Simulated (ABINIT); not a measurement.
**Beyond one shot: SrTiO3 (Tausonite)**

Aim: iterate the self-energy on SrTiO3 (Tausonite) and follow the gap from cycle to cycle.

Method: LDA and many-body steps on it, plane waves, in ABINIT 10.8.3.

**The experiments to reproduce.**

- Gap 3.77 eV: direct gap (M0 critical point); spectroscopic ellipsometry, second-derivative fit; 300 K; bulk crystal (commercial single crystal) (“Optical probe of ferroelectric order in bulk and thin film perovskite titanates”, 2013, arxiv:1309.1245).

This is a report of a sequence of runs, with most program output left out.

## Step 1: Starting point

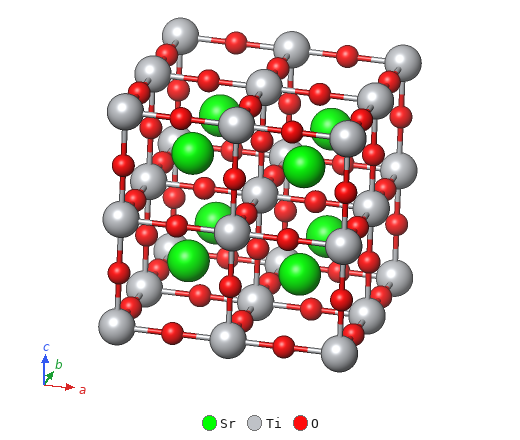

The starting structure, seen slightly off an axis (strontium green, titanium light grey, oxygen red). 2×2×2 cells are drawn. Some periodic images of atoms are drawn too.

The cell and positions come from the Crystallography Open Database and are kept as given unless a step says otherwise.

## Step 2: Empty states on the mesh, 4×4×4 mesh, 208 bands

This step: ABINIT 10.8.3; DFT, LDA, plane waves, norm-conserving pseudopotentials.

The sums over transitions need many empty states on a uniform mesh; this step solves for them.

run.abi reads:

```
acell 3*1.0 Angstrom
rprim 
  3.905280000000 0.000000000000 0.000000000000
  0.000000000000 3.905280000000 0.000000000000
  0.000000000000 0.000000000000 3.905280000000
ntypat 3
znucl 38 22 8
natom 5
typat 1 2 3 3 3
xred 
  0.500000000000 0.500000000000 0.500000000000
  0.000000000000 0.000000000000 0.000000000000
  0.500000000000 0.000000000000 0.000000000000
  0.000000000000 0.500000000000 0.000000000000
  0.000000000000 0.000000000000 0.500000000000
pp_dirpath "pseudos"
pseudos "Sr.upf, Ti.upf, O.upf"
ecut 38
ngkpt 4 4 4
nshiftk 1
shiftk 0 0 0
kptopt 1
chksymbreak 0
irdden 1
istwfk *1
nband 208
prtvol 0
optdriver 6
gwr_task "HDIAGO"
paral_kgb 0
occopt 1
indata_prefix "in"
outdata_prefix "out"
tmpdata_prefix "tmp"
```

The run is started by

```
OMP_NUM_THREADS=1 mpirun -n 4 abinit run.abi > log
```

Wall time 3.4 min (4 MPI ranks of Arm Neoverse V1, shared host); peak memory 4.6 GiB.

This step gave:

```
gap                                                           : 1.808 eV
k of the valence top                                          : 0.5, 0.5, 0.5
k of the conduction bottom                                    : 0, 0, 0
least direct gap                                              : 2.166 eV
k points computed                                             : 10
lowest point of the top converged band, above the valence top : 108.0359 eV
```

On this mesh the gap is 1.808 eV.

The density comes from a self-consistent run that is not shown.

## Step 3: Screening, 4×4×4 mesh, 200 bands, screening to 179.6 eV

The RPA dielectric matrix is built and inverted for each q.

This step: RPA screening on LDA, plane waves, norm-conserving pseudopotentials.

Changes to run.abi since step 2:

```diff
@@ -23,10 +23,11 @@
 chksymbreak 0
-irdden 1
 istwfk *1
-nband 208
-prtvol 0
-optdriver 6
-gwr_task "HDIAGO"
-paral_kgb 0
 occopt 1
+irdwfk 1
+optdriver 3
+nband 200
+ecuteps 6.6
+inclvkb 2
+awtr 1
+symchi 1
 indata_prefix "in"
```

The job ended after 3.7 min (4 MPI ranks; peak memory 1.7 GiB).

Numbers from this step:

```yaml
eps_infinity_with_local_fields_on_this_mesh_along_the_program_s_q_direction: 6.667
the_same_without_local_fields: 7.047
plasma_frequency: 30.43 eV
plane_waves_in_the_screening_matrix: 341
```

Local fields lower ε∞ by 5 %. On a Γ-centred mesh this coarse the value itself is usually too large, while a short band sum pulls it down.

## Step 4: G0W0

The self-energy is evaluated for the states that the input lists, and the levels follow from it, in one-shot runs by the linearised quasiparticle equation.

This step: G0W0 on LDA, plane waves, norm-conserving pseudopotentials.

Changes to run.abi since step 3:

```diff
@@ -26,8 +26,21 @@
 irdwfk 1
-optdriver 3
+optdriver 4
 nband 200
+gwcalctyp 0
+ecutsigx 38
+symsigma 1
+nkptgw 4
+kptgw 
+  0.5000000000 0.5000000000 0.5000000000
+  0.0000000000 0.0000000000 0.0000000000
+  0.5000000000 0.0000000000 0.0000000000
+  0.5000000000 0.5000000000 0.0000000000
+bdgw 
+  18 23
+  18 23
+  19 23
+  18 22
 ecuteps 6.6
-inclvkb 2
-awtr 1
-symchi 1
+irdscr 1
+ppmodel 1
 indata_prefix "in"
```

Wall time 91 s (4 MPI ranks); peak memory 1.7 GiB.

Numbers from this step:

```
G0W0 gap on the mesh                         : 3.571 eV
starting gap on the mesh                     : 1.808 eV
k of the valence top                         : 0.5, 0.5, 0.5
k of the conduction bottom                   : 0, 0, 0
Z at the valence top                         : 0.766
Z at the conduction bottom                   : 0.782
least direct G0W0 gap on the computed points : 3.947 eV
```

The gap on the mesh goes from 1.81 eV to 3.57 eV, a correction of +1.76 eV.

## Step 5: evGW0, cycle 1

This step: evGW0 on LDA, plane waves, norm-conserving pseudopotentials.

Changes to run.abi since step 4:

```diff
@@ -28,16 +28,28 @@
 nband 200
-gwcalctyp 0
+gwcalctyp 10
 ecutsigx 38
 symsigma 1
-nkptgw 4
+nkptgw 10
 kptgw 
+  0.0000000000 0.0000000000 0.0000000000
+  0.2500000000 0.0000000000 0.0000000000
+  0.5000000000 0.0000000000 0.0000000000
+  0.2500000000 0.2500000000 0.0000000000
+  0.5000000000 0.2500000000 0.0000000000
+  0.5000000000 0.5000000000 0.0000000000
+  0.2500000000 0.2500000000 0.2500000000
+  0.5000000000 0.2500000000 0.2500000000
+  0.5000000000 0.5000000000 0.2500000000
   0.5000000000 0.5000000000 0.5000000000
-  0.0000000000 0.0000000000 0.0000000000
-  0.5000000000 0.0000000000 0.0000000000
-  0.5000000000 0.5000000000 0.0000000000
 bdgw 
-  18 23
-  18 23
-  19 23
-  18 22
+  12 31
+  12 31
+  12 31
+  12 31
+  12 31
+  12 31
+  12 31
+  12 31
+  12 31
+  12 31
 ecuteps 6.6
```

Run time: 21 min. Hardware: 4 MPI ranks; peak memory 2.4 GiB.

Numbers from this step:

| Property | Result |
| --- | --- |
| quasiparticle gap on the mesh | 4.071 eV |
| gap of the density functional on the mesh | 1.808 eV |
| k of the valence top | 0.5, 0.5, 0.5 |
| k of the conduction bottom | 0, 0, 0 |
| Z at the valence top | 0.766 |
| Z at the conduction bottom | 0.782 |
| least direct quasiparticle gap on the computed points | 4.450 eV |

Against G0W0 in ABINIT (4×4×4 mesh, 200 bands, screening to 179.6 eV, Godby-Needs plasmon pole), the gap moves by +0.500 eV. This first cycle still uses the starting levels; it takes the full correction, at all points of the mesh, and its linearised value is 3.571 eV.

## Step 6: evGW0, cycle 2

The corrected levels of the last cycle go back in.

Changes to run.abi since step 5:

```diff
@@ -57,2 +57,3 @@
 ppmodel 1
+irdqps 1
 indata_prefix "in"
```

Elapsed: 21 min, on 4 MPI ranks; peak memory 2.4 GiB.

This step gave:

```yaml
quasiparticle_gap_on_the_mesh: 3.924 eV
gap_of_the_density_functional_on_the_mesh: 1.808 eV
k_of_the_valence_top: 0.5, 0.5, 0.5
k_of_the_conduction_bottom: 0, 0, 0
least_direct_quasiparticle_gap_on_the_computed_points: 4.296 eV
```

Against the cycle before, the gap moves by −0.147 eV.

## Step 7: evGW0, cycle 3

run.abi is that of step 6.

Elapsed: 21 min, on 4 MPI ranks; peak memory 2.4 GiB; 83 min of CPU time.

Numbers from this step:

- quasiparticle gap on the mesh: 3.926 eV
- gap of the density functional on the mesh: 1.808 eV
- k of the valence top: 0.5, 0.5, 0.5
- k of the conduction bottom: 0, 0, 0
- least direct quasiparticle gap on the computed points: 4.3 eV

Against the cycle before, the gap moves by +0.002 eV.

## Step 8: Screening, 4×4×4 mesh, 200 bands, screening to 179.6 eV

This step: RPA screening on LDA, plane waves, norm-conserving pseudopotentials.

run.abi reads:

```
acell 3*1.0 Angstrom
rprim 
  3.905280000000 0.000000000000 0.000000000000
  0.000000000000 3.905280000000 0.000000000000
  0.000000000000 0.000000000000 3.905280000000
ntypat 3
znucl 38 22 8
natom 5
typat 1 2 3 3 3
xred 
  0.500000000000 0.500000000000 0.500000000000
  0.000000000000 0.000000000000 0.000000000000
  0.500000000000 0.000000000000 0.000000000000
  0.000000000000 0.500000000000 0.000000000000
  0.000000000000 0.000000000000 0.500000000000
pp_dirpath "pseudos"
pseudos "Sr.upf, Ti.upf, O.upf"
ecut 38
ngkpt 4 4 4
nshiftk 1
shiftk 0 0 0
kptopt 1
chksymbreak 0
istwfk *1
occopt 1
irdwfk 1
optdriver 3
nband 200
ecuteps 6.6
inclvkb 2
awtr 1
symchi 1
gwcalctyp 10
mbpt_sciss 2.236 eV
nqptdm 1
qptdm 
  0 0 0
indata_prefix "in"
outdata_prefix "out"
tmpdata_prefix "tmp"
```

Elapsed: 36 s, on 4 MPI ranks; peak memory 1.7 GiB; 2.4 min of CPU time.

Numbers from this step:

```
ε∞ with local fields, on this mesh, along the program's q direction : 5.025
the same without local fields                                       : 5.290
plasma frequency                                                    : 30.43 eV
plane waves in the screening matrix                                 : 341
```

This screening uses the functional's bands under a rigid shift, the mean opening of the cycle before.

## Step 9: Screening, 4×4×4 mesh, 200 bands, screening to 179.6 eV

This step: RPA screening on LDA from quasiparticle energies, plane waves, norm-conserving pseudopotentials.

Changes to run.abi since step 8:

```diff
@@ -32,7 +32,15 @@
 symchi 1
+irdqps 1
 gwcalctyp 10
-mbpt_sciss 2.236 eV
-nqptdm 1
+nqptdm 9
 qptdm 
-  0 0 0
+  0.2500000000 0.0000000000 0.0000000000
+  0.5000000000 0.0000000000 0.0000000000
+  0.2500000000 0.2500000000 0.0000000000
+  0.5000000000 0.2500000000 0.0000000000
+  0.5000000000 0.5000000000 0.0000000000
+  0.2500000000 0.2500000000 0.2500000000
+  0.5000000000 0.2500000000 0.2500000000
+  0.5000000000 0.5000000000 0.2500000000
+  0.5000000000 0.5000000000 0.5000000000
 indata_prefix "in"
```

mrgscr.stdin reads:

```
2
merged
q0_SCR
out_SCR
1
```

The run is started by

```
OMP_NUM_THREADS=1 mpirun -n 4 abinit run.abi > log; mrgscr < mrgscr.stdin
```

Run time: 2.5 min. Hardware: 4 MPI ranks; peak memory 1.6 GiB.

This step gave:

```yaml
plasma_frequency: 30.43 eV
plane_waves_in_the_screening_matrix: 341
```

This screening reads the quasiparticle levels of the cycle before.

## Step 10: evGW, cycle 1

This step: evGW on LDA, plane waves, norm-conserving pseudopotentials.

Changes to run.abi since step 9:

```diff
@@ -26,12 +26,10 @@
 irdwfk 1
-optdriver 3
+optdriver 4
 nband 200
-ecuteps 6.6
-inclvkb 2
-awtr 1
-symchi 1
-irdqps 1
 gwcalctyp 10
-nqptdm 9
-qptdm 
+ecutsigx 38
+symsigma 1
+nkptgw 10
+kptgw 
+  0.0000000000 0.0000000000 0.0000000000
   0.2500000000 0.0000000000 0.0000000000
@@ -45,2 +43,17 @@
   0.5000000000 0.5000000000 0.5000000000
+bdgw 
+  12 31
+  12 31
+  12 31
+  12 31
+  12 31
+  12 31
+  12 31
+  12 31
+  12 31
+  12 31
+ecuteps 6.6
+irdscr 1
+ppmodel 1
+irdqps 1
 indata_prefix "in"
```

The run is started by

```
OMP_NUM_THREADS=1 mpirun -n 4 abinit run.abi > log
```

Run time: 21 min. Hardware: 4 MPI ranks; peak memory 2.4 GiB; 83 min of CPU time.

This step gave:

```
quasiparticle gap on the mesh                         : 4.532 eV
gap of the density functional on the mesh             : 1.808 eV
k of the valence top                                  : 0.5, 0.5, 0.5
k of the conduction bottom                            : 0, 0, 0
least direct quasiparticle gap on the computed points : 4.885 eV
```

Against G0W0 in ABINIT (4×4×4 mesh, 200 bands, screening to 179.6 eV, Godby-Needs plasmon pole), the gap moves by +0.961 eV.

## Step 11: Screening, 4×4×4 mesh, 200 bands, screening to 179.6 eV

This step: RPA screening on LDA, plane waves, norm-conserving pseudopotentials.

run.abi reads:

```
acell 3*1.0 Angstrom
rprim 
  3.905280000000 0.000000000000 0.000000000000
  0.000000000000 3.905280000000 0.000000000000
  0.000000000000 0.000000000000 3.905280000000
ntypat 3
znucl 38 22 8
natom 5
typat 1 2 3 3 3
xred 
  0.500000000000 0.500000000000 0.500000000000
  0.000000000000 0.000000000000 0.000000000000
  0.500000000000 0.000000000000 0.000000000000
  0.000000000000 0.500000000000 0.000000000000
  0.000000000000 0.000000000000 0.500000000000
pp_dirpath "pseudos"
pseudos "Sr.upf, Ti.upf, O.upf"
ecut 38
ngkpt 4 4 4
nshiftk 1
shiftk 0 0 0
kptopt 1
chksymbreak 0
istwfk *1
occopt 1
irdwfk 1
optdriver 3
nband 200
ecuteps 6.6
inclvkb 2
awtr 1
symchi 1
gwcalctyp 10
mbpt_sciss 2.875 eV
nqptdm 1
qptdm 
  0 0 0
indata_prefix "in"
outdata_prefix "out"
tmpdata_prefix "tmp"
```

Wall time 36 s (4 MPI ranks); peak memory 1.7 GiB.

Numbers from this step:

```yaml
eps_infinity_with_local_fields_on_this_mesh_along_the_program_s_q_direction: 4.742
the_same_without_local_fields: 4.988
plasma_frequency: 30.43 eV
plane_waves_in_the_screening_matrix: 341
```

This screening uses the functional's bands under a rigid shift, the mean opening of the cycle before.

## Step 12: Screening, 4×4×4 mesh, 200 bands, screening to 179.6 eV

This step: RPA screening on LDA from quasiparticle energies, plane waves, norm-conserving pseudopotentials.

Changes to run.abi since step 11:

```diff
@@ -32,7 +32,15 @@
 symchi 1
+irdqps 1
 gwcalctyp 10
-mbpt_sciss 2.875 eV
-nqptdm 1
+nqptdm 9
 qptdm 
-  0 0 0
+  0.2500000000 0.0000000000 0.0000000000
+  0.5000000000 0.0000000000 0.0000000000
+  0.2500000000 0.2500000000 0.0000000000
+  0.5000000000 0.2500000000 0.0000000000
+  0.5000000000 0.5000000000 0.0000000000
+  0.2500000000 0.2500000000 0.2500000000
+  0.5000000000 0.2500000000 0.2500000000
+  0.5000000000 0.5000000000 0.2500000000
+  0.5000000000 0.5000000000 0.5000000000
 indata_prefix "in"
```

mrgscr.stdin is that of step 9.

The run is started by

```
OMP_NUM_THREADS=1 mpirun -n 4 abinit run.abi > log; mrgscr < mrgscr.stdin
```

Wall time 2.5 min (4 MPI ranks); peak memory 1.6 GiB.

Numbers from this step:

* plasma frequency: 30.43 eV
* plane waves in the screening matrix: 341

This screening reads the quasiparticle levels of the cycle before.

## Step 13: evGW, cycle 2

This step: evGW on LDA, plane waves, norm-conserving pseudopotentials.

Changes to run.abi since step 12:

```diff
@@ -26,12 +26,10 @@
 irdwfk 1
-optdriver 3
+optdriver 4
 nband 200
-ecuteps 6.6
-inclvkb 2
-awtr 1
-symchi 1
-irdqps 1
 gwcalctyp 10
-nqptdm 9
-qptdm 
+ecutsigx 38
+symsigma 1
+nkptgw 10
+kptgw 
+  0.0000000000 0.0000000000 0.0000000000
   0.2500000000 0.0000000000 0.0000000000
@@ -45,2 +43,17 @@
   0.5000000000 0.5000000000 0.5000000000
+bdgw 
+  12 31
+  12 31
+  12 31
+  12 31
+  12 31
+  12 31
+  12 31
+  12 31
+  12 31
+  12 31
+ecuteps 6.6
+irdscr 1
+ppmodel 1
+irdqps 1
 indata_prefix "in"
```

The run is started by

```
OMP_NUM_THREADS=1 mpirun -n 4 abinit run.abi > log
```

The job ended after 21 min (4 MPI ranks; peak memory 2.4 GiB).

Numbers from this step:

```
quasiparticle gap on the mesh                         : 4.633 eV
gap of the density functional on the mesh             : 1.808 eV
k of the valence top                                  : 0.5, 0.5, 0.5
k of the conduction bottom                            : 0, 0, 0
least direct quasiparticle gap on the computed points : 4.986 eV
```

Against the cycle before, the gap moves by +0.101 eV.

(Part 1 of 2 ends here.)

[Paths, hosts, dates, memory and timing lines, banners, echoed tables and standing remarks are left out of the program output.]

[Logs are printed without paths, hosts, clocks, repeated set-up lines and the standing remarks that a program may print on its own settings, such as how far it seeks lower states.]

[Runs of the session that timed out or met a known fault of the program may be left out.]

[Hosts, paths, dates, database ids (printed as entryN), source tags and the programs' standing remarks are cut or masked in the printed files.]

[G0W0 gaps are taken among the corrected bands and points alone; a level outside them can change the order at an edge.]

[Where the unnamed code stands beside ABINIT at settings called matched, ABINIT's density can come from a denser mesh and the files from another edition; pairs whose starting gaps differed by over 0.03 eV were left out, so agreement reads better than it is.]
